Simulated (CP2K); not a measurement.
# C5H6 (cyclopentadiene): PM3

What is the vertical electron affinity of C5H6 (cyclopentadiene) at PM3? 

The results are computed with CP2K 2026.2.

2 further runs of the same task are left out: 1 that didn't finish, 1 set aside as unsound or not needed.

**The experiment to reproduce.**

NIST CCCBDB quotes, for the gas: dipole moment 0.42 D.

How close the calculation comes is told below.

## Step 1: Starting point

The species is C5H6 (11 atoms), meant as a singlet with charge 0. SMILES: `C1=CCC=C1`. The shape is that of a PBE0-D4/def2-TZVP optimisation.

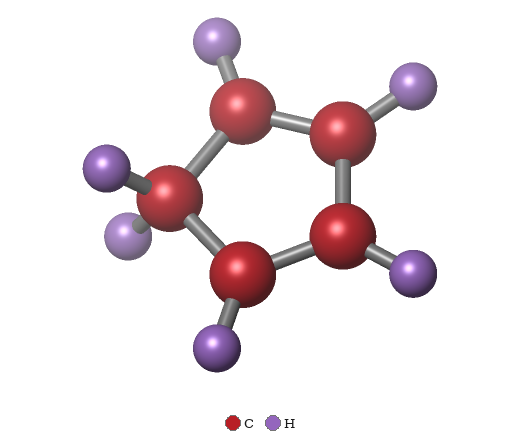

The structure, seen from a chosen angle (carbon red, hydrogen purple).

## Step 2: A single-point energy at PM3

Contents of calc.inp:

```
&GLOBAL
 PROJECT_NAME calc
 RUN_TYPE ENERGY
 PRINT_LEVEL MEDIUM
&END GLOBAL

&FORCE_EVAL
 METHOD QUICKSTEP
 &DFT
  CHARGE 0
  MULTIPLICITY 1
  &QS
   METHOD PM3
   EPS_DEFAULT 1.0E-10
   &SE
    &COULOMB
     CUTOFF [angstrom] 50
     RC_RANGE [angstrom] 0
    &END COULOMB
    &EXCHANGE
     CUTOFF [angstrom] 50
     RC_RANGE [angstrom] 0
    &END EXCHANGE
   &END SE
  &END QS
  &POISSON
   PERIODIC NONE
   POISSON_SOLVER ANALYTIC
  &END POISSON
  &SCF
   SCF_GUESS ATOMIC
   EPS_SCF 1.0E-07
   MAX_SCF 80
   &DIAGONALIZATION
    ALGORITHM STANDARD
   &END DIAGONALIZATION
   &MIXING
    METHOD DIRECT_P_MIXING
    ALPHA 0.4
   &END MIXING
  &END SCF
  &PRINT
   &MOMENTS
    PERIODIC F
    REFERENCE COM
    MAX_MOMENT 1
   &END MOMENTS
   &MO ON
    ENERGIES T
    OCCUPATION_NUMBERS T
    NDIGITS 6
    &EACH
     QS_SCF 0
    &END EACH
    ADD_LAST NUMERIC
   &END MO
   &HIRSHFELD OFF
   &END HIRSHFELD
  &END PRINT
 &END DFT
 &SUBSYS
  &CELL
   ABC [angstrom] 12.1 10.3 12.2
   PERIODIC NONE
  &END CELL
  &COORD
   C      4.990050     5.913700     6.059450
   C      5.452950     5.493500     7.247050
   C      6.876950     5.073300     7.094450
   C      7.156850     5.316100     5.648650
   C      6.051550     5.803500     5.063850
   H      3.991450     6.278800     5.856750
   H      4.905650     5.454500     8.178750
   H      7.026450     4.021200     7.370650
   H      7.547050     5.651200     7.744650
   H      8.108550     5.120900     5.174050
   H      5.948350     6.075600     4.021250
  &END COORD
 &END SUBSYS
&END FORCE_EVAL
```

The run is started by

```console
$ OMP_NUM_THREADS=1 cp2k.psmp calc.inp > calc.out
```

The log of the run:

```text
CP2K| version string:                                       CP2K version 2026.2
[...]
 GLOBAL| Method name                                                        CP2K
[...]
 GLOBAL| Run type                                                         ENERGY
[...]
                             - Atoms:                                         11
[...]
                             - Spherical basis functions:                     26
[...]
 Number of electrons:                                                         26
[...]
     1 P_Mix/Diag. 0.40E+00    0.0     0.75810942       -17.0132814935 -1.70E+01
[...]
    17 DIIS/Diag.  0.70E-07    0.0     0.00000006       -25.1289701903 -1.49E-13
  *** SCF run converged in    17 steps ***
  Core-core repulsion energy [eV]:                           1859.79471281071255
  Core Hamiltonian energy [eV]:                             -1025.50870171876363
  Two-electron integral energy [eV]:                        -3036.16012971926830
  Electronic energy [eV]:                                   -2543.58876657839801
  Total energy [eV]:                                         -683.79405376768523
  Atomic reference energy [eV]:                               685.19810521212582
  Heat of formation [kcal/mol]:                                32.37819805828823
[...]
 SE_DIPOLE| Moment [Debye]         -0.33833435       0.19662321      -0.38250809
 SE_DIPOLE| Derivative [a.u.]       0.00000000       0.00000000       0.00000000
 ENERGY| Total FORCE_EVAL ( QS ) energy [hartree]            -25.128970190280576
[...]
```

It took 0.42 s on 1 thread of Arm Neoverse N1, shared host; peak memory 0.14 GiB.

## Step 3: The doublet anion

Changes to calc.inp since step 2:

```diff
@@ -1,3 +1,3 @@
 &GLOBAL
- PROJECT_NAME calc
+ PROJECT calc
  RUN_TYPE ENERGY
@@ -7,6 +7,7 @@
 &FORCE_EVAL
- METHOD QUICKSTEP
+ METHOD QS
  &DFT
-  CHARGE 0
-  MULTIPLICITY 1
+  CHARGE -1
+  MULTIPLICITY 2
+  SPIN_POLARIZED T
   &QS
@@ -32,3 +33,3 @@
    EPS_SCF 1.0E-07
-   MAX_SCF 80
+   MAX_SCF 150
    &DIAGONALIZATION
@@ -62,3 +63,3 @@
   &CELL
-   ABC [angstrom] 12.1 10.3 12.2
+   ABC 12.1 10.3 12.2
    PERIODIC NONE
```

The run is started by

```console
$ OMP_NUM_THREADS=1 cp2k.psmp -i calc.inp -o calc.out
```

The log of the run:

```text
CP2K| version string:                                       CP2K version 2026.2
[...]
 GLOBAL| Method name                                                        CP2K
[...]
 GLOBAL| Run type                                                         ENERGY
[...]
                             - Atoms:                                         11
[...]
                             - Spherical basis functions:                     26
[...]
 Number of electrons:                                                         14
[...]
     1 P_Mix/Diag. 0.40E+00    0.0     0.38427393       -17.1762562775 -1.72E+01
[...]
    24 DIIS/Diag.  0.98E-07    0.0     0.00000007       -25.1265911652 -2.27E-13
  *** SCF run converged in    24 steps ***
  Core-core repulsion energy [eV]:                           1859.79471281071255
  Core Hamiltonian energy [eV]:                             -1049.83628563673847
  Two-electron integral energy [eV]:                        -2987.37548875254561
  Electronic energy [eV]:                                   -2543.52403001301127
  Total energy [eV]:                                         -683.72931720229883
  Atomic reference energy [eV]:                               685.19810521212582
  Heat of formation [kcal/mol]:                                33.87105883913391
[...]
 SE_DIPOLE| Moment [Debye]         -0.27026263       0.15812499      -0.30564676
 SE_DIPOLE| Derivative [a.u.]       0.00000000       0.00000000       0.00000000
 ENERGY| Total FORCE_EVAL ( QS ) energy [hartree]            -25.126591165173743
[...]
```

It took 0.46 s on 1 thread of Arm Neoverse N1, shared host; peak memory 0.14 GiB.

## Step 4: What came out

At PM3:

| quantity | value |
| --- | --- |
| singlet C5H6: total energy | -25.12897 Eh |
| singlet C5H6: dipole moment | 0.55 D |
| singlet C5H6: HOMO energy | -9.30 eV |
| singlet C5H6: heat of formation | 32.4 kcal/mol |
| doublet anion: total energy | -25.12659 Eh |
| doublet anion: HOMO energy (highest over α and β) | -0.20 eV |
| doublet anion: heat of formation | 33.9 kcal/mol |
| vertical electron affinity (to the doublet anion) | -0.065 eV |

The anion lies 0.06 eV (1.5 kcal/mol) above the neutral: the electron isn't bound at this level. Experiment gives 0.42 D for the dipole moment (NIST CCCBDB), so the computed value is 0.13 D (30 %) too high.
